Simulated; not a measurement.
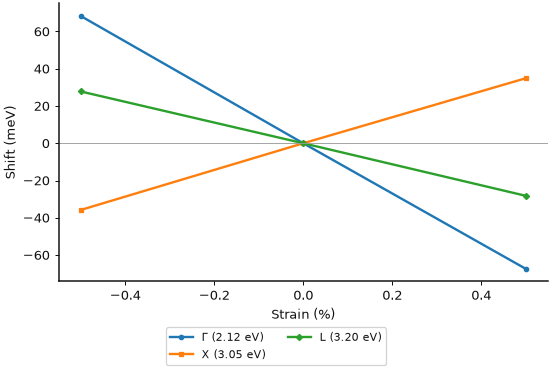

Shifts of the lowest conduction level at the points named, against the centre of the valence top at Γ (unstrained energies in the legend).

System: zincblende ZnS, space group F-43m, 2 atoms in the primitive cell, in a cell relaxed beforehand; cubic a = 5.297 Å. Here all lengths are changed by ±0.5 %, and the atoms are carried along without relaxing. Method: LDA, built-in PAW set, no spin polarisation, no spin-orbit coupling, 8×8×8 k mesh, 420 eV cutoff.

How fast does each conduction level move?

For each 1 % of strain: −136 meV at Γ, +71 meV at X and −56 meV at L. Over dlnV = 3 % that gives deformation potentials of −4.5 eV at Γ, +2.4 eV at X and −1.9 eV at L, against the valence top.

The PAW data sets were made with another functional. LDA, GGA and most meta-GGA functionals understate gaps.

Cost: 3 timed runs behind this (inputs of 2 atoms) took 1.2 to 1.5 s of wall time each, on one thread of Intel Xeon 6975P-C (Granite Rapids). The hosts were shared, so the times are rough. The program was a development build.
